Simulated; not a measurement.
Single-point calculation, with input and output: Au₂S

- system: Au₂S (Pn-3m, 6 atoms in the cell)
- method: DFT, PBE, plane waves, PAW, no spin polarisation

The structure derives from an entry of the Crystallography Open Database. Figures and captions count atoms from 1; the log counts them from 0 in places.

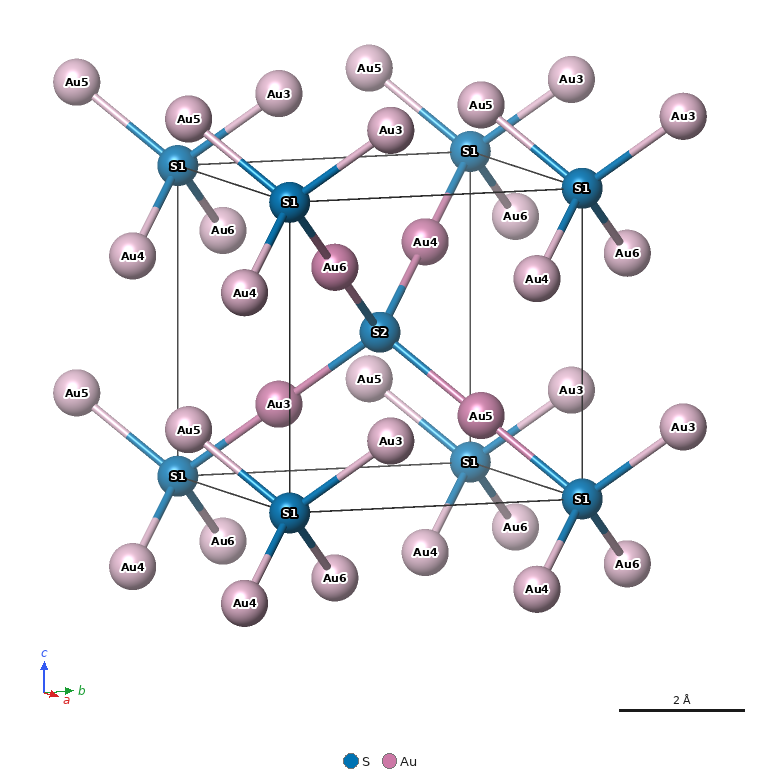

Figure 1. The structure as given in the input (ball-and-stick view of the cell of the calculation, seen slightly off an axis; neighbours outside the cell are drawn fainter; atoms are numbered from 1 in the order of the input).

## Input file
```yaml
crystal:
  lattice:
    - [5.02057, 0.0, 0.0]
    - [0.0, 5.02057, 0.0]
    - [0.0, 0.0, 5.02057]
  atoms:
    - { symbol: S, position: [0.0, 0.0, 0.0] }
    - { symbol: S, position: [0.5, 0.5, 0.5] }
    - { symbol: Au, position: [0.25, 0.25, 0.25] }
    - { symbol: Au, position: [0.25, 0.75, 0.75] }
    - { symbol: Au, position: [0.75, 0.75, 0.25] }
    - { symbol: Au, position: [0.75, 0.25, 0.75] }
basis:
  ecutwfc: 420
kpoints:
  mp_grid: { grid: [4, 4, 4] }
hamiltonian:
  xc: pbe
scf:
  occupations: { method: gaussian, width: 0.1 }
output:
  forces: true
  stress: true
  eigenvalues: true
```

Launched with:
```bash
dft run input.yaml --threads 1 --pin off --max-ram 2560MiB --backend cpu --events-out ev --progress --plain --runs-dir out
```

## Output
```
Engine: dft, aarch64-unknown-linux-gnu
Pseudopotentials: kind: paw
Pseudopotential: S, paw, valence charge 6, recommended cutoff 420 eV (normal), S.paw
Pseudopotential: Au, paw, valence charge 19, recommended cutoff 420 eV (normal), Au.paw
Functional definition: PBE
  parameter kappa = 0.804
  parameter beta = 0.06672455060314922
  exchange = pbe_x(kappa = kappa, mu = beta*pi^2/3)
  correlation = pbe_c(beta = beta)
Crystal: 6 atoms, lattice volume = 126.549 Å³
Basis set: ecut = 420 eV, 2517 PW (Γ), exchange–correlation on 72×72×72 points (8 copies of the dense FFT grid, shifted against one another)
Bands: 53, of which v1, the nominal top of the filled ones, is band 44 counted from 1 (43 counted from 0)
Symmetry: 48 space group operations
Space group: Pn-3m (ITA 224), of the structure as read, at distance tolerance 5.0e-5 Å
k-points: 10 of 64
Non-local potential: S, projectors of the file, l = 0: 2, l = 1: 2, l = 2: 2
Non-local potential: Au, projectors of the file, l = 0: 3, l = 1: 2, l = 2: 2, l = 3: 1
PAW form: soft (Blöchl's): semilocal exchange-correlation on the pseudo side does not see the compensation charge
PAW one-centre angular grid: S, 110 points (default); XC on 64 Gauss nodes
PAW one-centre angular grid: Au, 590 points (default); XC on 64 Gauss nodes
Initial density: superposition of atomic densities (neutral atoms: chi_scale 0, normalization atom), corrected by the library's trained network
Initial wavefunctions: pseudopotential atomic-orbital guess
Functional: x = pbe(κ = 0.804, μ = 0.2195149727645171), c = pbe(β = 0.06672455060314922)
SCF iter   1: F=—  HF=-54400.739628 eV  |F-HF|=—  |Δ(HF+E_count)|=         —  Δρ=1.37e-3  dr2=2.87e-3  ethr=1.77e-3  ⟨swp⟩=7.1  Hψ=2125  notcnv=0  defer=4
preconditioner: auto → Resta (q_TF=auto, 2.568 Å⁻¹)  ε∞=7.3  [insulator: Δε(μ)=1.370 eV  Ē_g=9.803 eV  σ=0.100 eV  W_gap=1.00  n_scr=32 (ndim 8)  ℏωp=24.7 eV  f_vac=0.020  D(μ)=0.00/eV (n_scr^D=0)  ε∞_Penn≈7.3]
SCF iter   2: F=—  HF=-54400.737057 eV  |F-HF|=—  |Δ(HF+E_count)|=   2.57e-3  Δρ=6.94e-4  dr2=6.76e-4  ethr=3.27e-6  ⟨swp⟩=2.1  Hψ=911  notcnv=0  defer=5
SCF iter   3: F=—  HF=-54400.737793 eV  |F-HF|=—  |Δ(HF+E_count)|=   7.36e-4  Δρ=1.78e-4  dr2=6.56e-5  ethr=7.68e-7  ⟨swp⟩=2.1  Hψ=755  notcnv=0  defer=1
automatic band count: iteration 3 solves 52 bands in place of 53: the levels show a gap, and the empty bands left out lie too high to hold charge; the band table lists the bands solved (type scf.n_extra_bands for more)
SCF iter   4: F=—  HF=-54400.738034 eV  |F-HF|=—  |Δ(HF+E_count)|=   2.41e-4  Δρ=6.47e-5  dr2=6.03e-6  ethr=7.46e-8  ⟨swp⟩=2.1  Hψ=763  notcnv=0  defer=1
SCF iter   5: F=—  HF=-54400.738038 eV  |F-HF|=—  |Δ(HF+E_count)|=   3.68e-6  Δρ=2.37e-5  dr2=5.82e-7  ethr=6.85e-9  ⟨swp⟩=2.2  Hψ=743  notcnv=0  defer=1
SCF iter   6: F=-54400.738039 eV  HF=-54400.738039 eV  |F-HF|=1.43e-9  |Δ(HF+E_count)|=   4.46e-7  Δρ=5.18e-6  dr2=3.02e-8  ethr=1.14e-10  ⟨swp⟩=8.9  Hψ=2219  notcnv=0
SCF 1 converged in 6 iterations: F = -54400.738039 eV  dr2 = 3.02e-8
  greatest PAW one-centre occupation: 1.000 electrons in one spin orbital (limit 2), on the Au atom at site 4 (counted from 0), in its partial waves of l = 0
SCF converged after 6 iterations
Free energy (F): -54400.738039 eV
Harris-Foulkes:  -54400.738039 eV  (|F-HF|=1.43e-9)
Internal energy: -54400.738039 eV  (E = F + TS)
E sigma→0 (E₀):  -54400.738039 eV
Fermi energy:    12.328413 eV
--- Per-component energies (eV) ---
  E_band       = -1398.273889
  E_kinetic    = 2656.124713
  E_local      = -10079.159634  (includes V_loc(G=0)·N_el)
  E_nonlocal   = 348.025265
  E_hartree    = 4209.721620
  E_xc         = -1112.848709
  E_vxc        = -1284.305583  (∫ρ·V_xc dr)
  E_paw        = -40028.149050  (= ΣΔE_a)
  E_vpaw       = -1458.422456  (= ΣTr[D̂ρ^β])
  E_aug_tail   = 0.005752  (compensation charges beyond the density's cutoff)
  E_ewald      = -10394.457996
  E_smearing   = -0.000000  (= −TS)
  E_closure    = -0.000000  (closes the sum)
  Σ components = -54400.738039   (vs F -54400.738039, Δ=0.00e0)
--- Forces (eV/Å), atoms counted from 1 ---
  atom   1  S      0.00000000     0.00000000     0.00000000
  atom   2  S      0.00000000     0.00000000    -0.00000000
  atom   3  Au     0.00000000     0.00000000     0.00000000
  atom   4  Au     0.00000000    -0.00000000     0.00000000
  atom   5  Au     0.00000000    -0.00000000     0.00000000
  atom   6  Au     0.00000000    -0.00000000     0.00000000
  max |Σ_I F_I| component: 5.78e-18 eV/Å
--- Stress (GPa, compression-positive) ---
       19.482220      -0.000000       0.000000
       -0.000000      19.482220       0.000000
        0.000000       0.000000      19.482220
  P = ⅓ Tr σ = 19.4822 GPa (194.822 kbar)
--- Band table (eV; the first three rows and the last of 10) ---
  k-point 0: bands = ["-92.9938", "-92.9934", "-92.9934", "-92.9934", "-44.9070", "-44.8892", "-44.8892", "-44.8892", "-44.2628", "-44.2628", "-44.2544", "-44.2544", "-44.2544", "-44.2514", "-44.2514", "-44.2514", "-3.7114", "-1.7250", "3.6506", "3.6506", "3.6506", "6.9700", "7.3089", "7.3089", "7.3690", "7.3690", "7.3690", "8.2715", "8.2715", "8.2715", "8.7282", "8.7282", "8.8447", "8.8447", "8.8447", "8.8690", "8.8690", "8.8690", "9.6110", "9.6110", "9.6110", "11.6363", "11.6363", "11.6363", "13.0176", "13.0176", "14.7628", "18.8469", "18.8469", "18.8469", "19.2767", "19.2767"]
  k-point 1: bands = ["-92.9938", "-92.9935", "-92.9934", "-92.9934", "-44.9044", "-44.8918", "-44.8891", "-44.8891", "-44.2615", "-44.2611", "-44.2556", "-44.2541", "-44.2541", "-44.2530", "-44.2517", "-44.2517", "-3.4866", "-2.1175", "3.8409", "3.8409", "4.2102", "6.5383", "6.5383", "6.6880", "7.2474", "7.4801", "7.5263", "8.3118", "8.3119", "8.3119", "8.5774", "8.7231", "8.7535", "8.8053", "8.8691", "8.8691", "9.3296", "9.5050", "9.5050", "9.8953", "9.8953", "10.0532", "11.4923", "11.4923", "13.8876", "15.2385", "15.3030", "17.3208", "17.3208", "17.9537", "18.1660", "19.2133"]
  k-point 2: bands = ["-92.9936", "-92.9936", "-92.9934", "-92.9934", "-44.8981", "-44.8981", "-44.8891", "-44.8891", "-44.2586", "-44.2586", "-44.2571", "-44.2571", "-44.2537", "-44.2537", "-44.2522", "-44.2522", "-2.8767", "-2.8767", "4.1025", "4.1025", "5.4407", "5.4407", "5.9040", "5.9040", "7.7065", "7.7065", "7.9638", "7.9638", "8.4190", "8.4190", "8.4907", "8.4907", "8.8174", "8.8174", "8.8819", "8.8819", "9.0137", "9.0137", "9.3841", "9.3841", "10.8910", "10.8910", "11.1228", "11.1228", "15.7785", "15.7785", "16.5320", "16.5320", "16.6263", "16.6263", "18.4198", "18.4198"]
  k-point 9: bands = ["-92.9935", "-92.9935", "-92.9935", "-92.9935", "-44.9075", "-44.8890", "-44.8890", "-44.8890", "-44.2619", "-44.2619", "-44.2619", "-44.2519", "-44.2519", "-44.2511", "-44.2511", "-44.2511", "-3.5520", "-1.8207", "3.7310", "3.7310", "3.7310", "7.4637", "7.4637", "7.4637", "7.4717", "7.4717", "7.4717", "7.5291", "7.5291", "8.4859", "8.4859", "8.4859", "8.5220", "8.5220", "8.5220", "9.0025", "9.0025", "9.0025", "9.5296", "9.5296", "10.5935", "10.7762", "10.7762", "10.7762", "14.9365", "14.9365", "14.9365", "18.0089", "18.0089", "18.0089", "18.1763", "18.8508"]
```

## Results in brief

- outcome: converged
- space group (tolerance 0.01 Å): Pn-3m (224)
- electrons treated: 88
- free energy: −54400.7380 eV
- Fermi energy: 12.328 eV
- gap on the k-point mesh: 1.38 eV
- pressure: 19.48 GPa
- largest force (length of the vector): under 0.001 eV/Å
- hardware: 1 thread of Arm Neoverse V1, 24 GiB of memory available, shared host
- wall time: 4.2 s
- peak memory: 0.36 GiB

## Remarks

These settings are looser than, or depart from, a standard set-up, so the numbers are not reference values for this system. The k-point mesh is coarse (a preliminary or cheap run), so energies and forces are approximate. Spin–orbit coupling is left out, which matters for Au.
